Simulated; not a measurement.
**Single-point calculation, with input and output: C₂H₇ClMg**

- system: C₂H₇ClMg
- method: RKS PBE0-D4/def2-TZVPP

The geometry is the product side of a reaction. The reaction was set up to form Mg1–H6 and C2–H5 and to break Mg1–C2 and H5–H6 (atoms counted from 1 in the order of the input); sticks are drawn by distance alone. The geometry comes from this level: PBE0-D4/def2-TZVP.

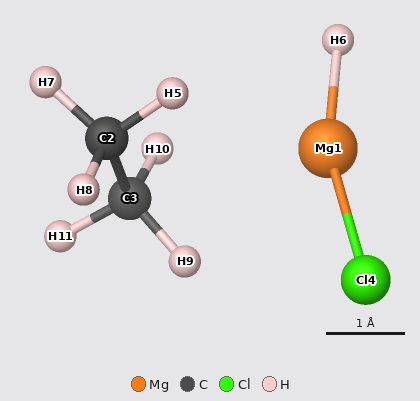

**Figure 1.** The input geometry (ball-and-stick view, seen at a tilt; atoms are numbered from 1 in the order of the input). Sticks mark near contacts. Bond lengths as drawn: Cl–Mg 2.20 Å, C–C 1.52 Å, C–H 1.09 to 1.10 Å and H–Mg 1.69 Å.

## Input
```yaml
crystal:
  periodic: [false, false, false]
  atoms:
    - {symbol: Mg, position_ang: [-1.767672, 0.795061, 0.131424]}
    - {symbol: C, position_ang: [1.139486, 0.292414, -0.074885]}
    - {symbol: C, position_ang: [0.298523, -0.962594, 0.104507]}
    - {symbol: Cl, position_ang: [-2.147599, 0.889238, -2.038487]}
    - {symbol: H, position_ang: [0.590266, 1.229068, 0.101232]}
    - {symbol: H, position_ang: [-1.901660, 1.020516, 1.802896]}
    - {symbol: H, position_ang: [1.968471, 0.309176, 0.634171]}
    - {symbol: H, position_ang: [1.542153, 0.357233, -1.085955]}
    - {symbol: H, position_ang: [-0.472434, -1.057368, -0.673831]}
    - {symbol: H, position_ang: [-0.161167, -1.013563, 1.097774]}
    - {symbol: H, position_ang: [0.911633, -1.859181, 0.001254]}
basis:
  gaussian: {orbitals: def2-TZVPP}
hamiltonian: {xc: pbe0, dispersion: d4}
output: {orbitals: {seedname: orbitals}}
```

Run on 4 threads of Oxide Virtual Turin-like, 27 GiB of memory available, shared host.

Command:
```bash
dft run in.yaml --threads 4 --pin off --events-out ev --progress --plain --max-ram 9574MiB
```

## Log
```
Functional definition: PBE0
  name "PBE0"
  cite "Adamo & Barone, J. Chem. Phys. 110, 6158 (1999) doi:10.1063/1.478522"
  cite "Perdew, Burke & Ernzerhof, Phys. Rev. Lett. 77, 3865 (1996) doi:10.1103/PhysRevLett.77.3865"
  parent pbe
  parameter a = 0.25
  parameter kappa = 0.804
  parameter beta = 0.06672455060314922
  exchange = (1 - a)*pbe_x(kappa = kappa, mu = beta*pi^2/3) + a*exact_x
  correlation = pbe_c(beta = beta)
1386 factors; their error is unknown
mean field evaluation 1: about -20141.5850 eV, gradient 5.4e1 eV
mean field evaluation 2: about -20139.6696 eV, gradient 6.0e1 eV
mean field evaluation 4: about -20148.4948 eV, gradient 1.3e0 eV
mean field evaluation 8: about -20148.5407 eV, gradient 6.3e-2 eV
mean field -20148.54071449 eV, -740.4452140862 hartree, gradient 5.6e-5 eV, S^2 0.000000; 0 other end points of the search recorded, 0 dependent functions left out
reference -20148.54075215 eV, -740.4452154700 hartree; 24, 24 occupied and 210, 210 virtual orbitals, 1386 factors
Total energy: -20148.71075358 eV, -740.4514629075 hartree
```

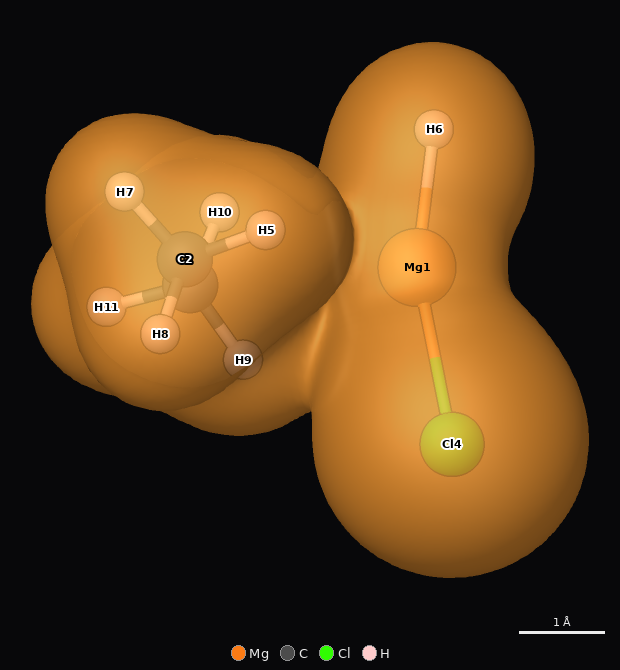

**Figure 2.** Isosurface of the total electron density at 0.05 e/Å³ (orange), seen at a tilt. At this value the surface is in one piece. On the grid the lowest density along these lines, outside the cores, is 0.07 e/Å³ (C···Mg, 2.71 Å), 1.7 e/Å³ (C–C, 1.52 Å), 0.44 e/Å³ (Mg–Cl, 2.20 Å) and 1.9 e/Å³ (C–H, 1.09 Å).

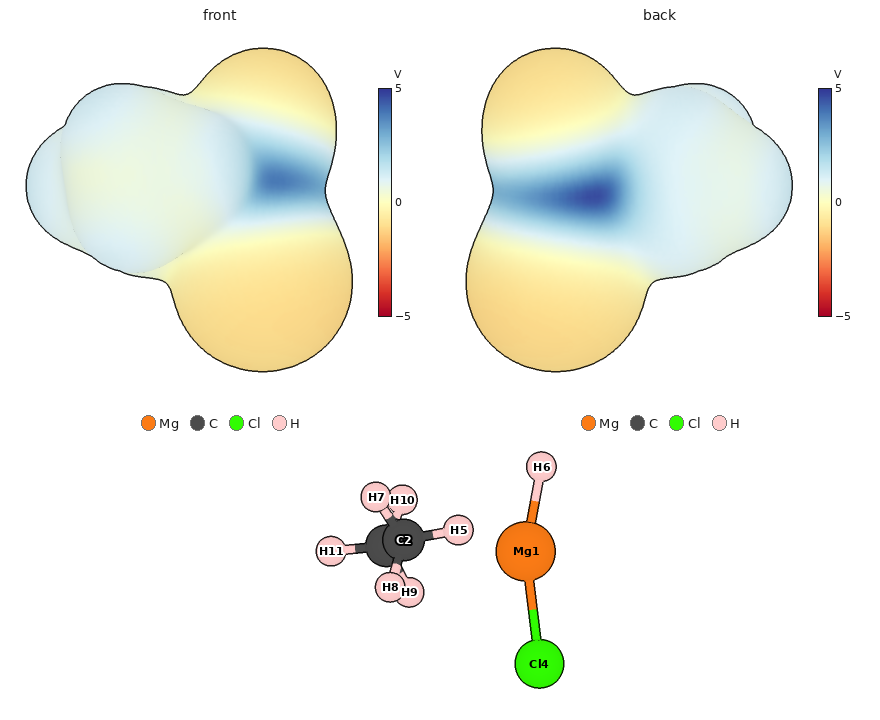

**Figure 3.** The molecular electrostatic potential painted on the density surface at 0.002 e/bohr³, seen at a tilt and from behind; the colour scale runs from red (negative) to blue (positive). The bare structure is drawn below in the same view.

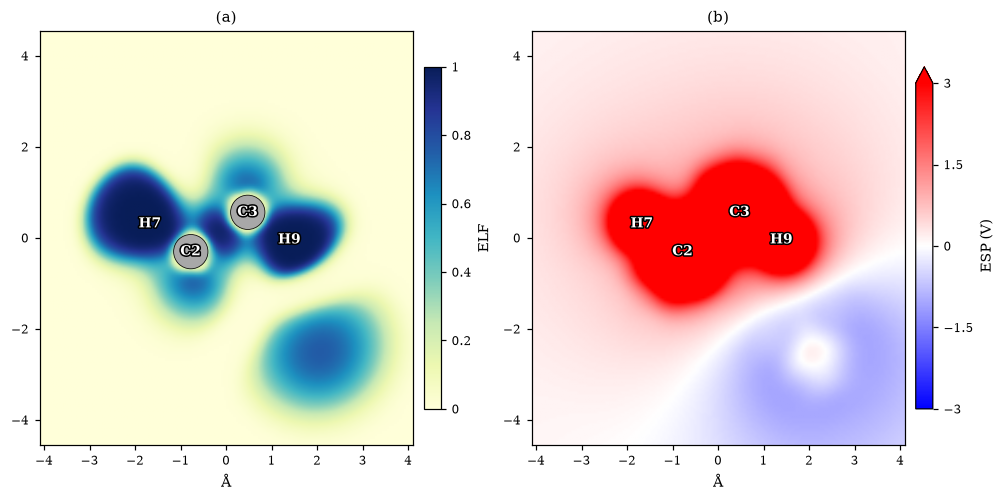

**Figure 4.** (a) electron localisation function; (b) electrostatic potential on the plane of atoms C2, C3 and H9. Grey discs, where drawn, cover atomic cores.

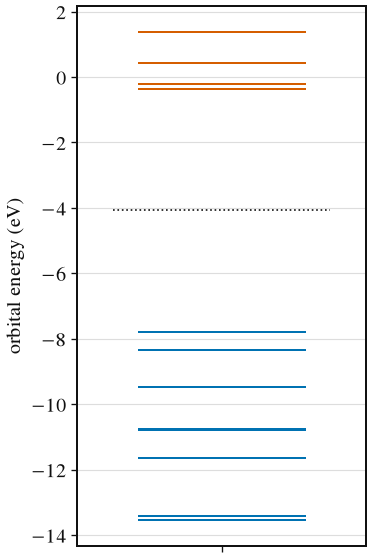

**Figure 5.** Orbital energies near the frontier; the dotted line parts filled from empty levels, and levels within 0.02 eV of each other stand side by side. Highest filled −7.80 eV, lowest empty −0.35 eV, 7.45 eV apart.

## Key numbers

| quantity | value |
| --- | --- |
| outcome | converged |
| total energy | −20148.7108 eV |
| mean-field energy | −20148.5408 eV |
| dispersion energy | −0.1700 eV |
| SCF solution under orbital rotations | stable |
| HOMO | −7.80 eV |
| LUMO | −0.35 eV |
| wall time | 1.6 s (CPU time 5.3 s) |
| peak memory | 0.56 GiB |
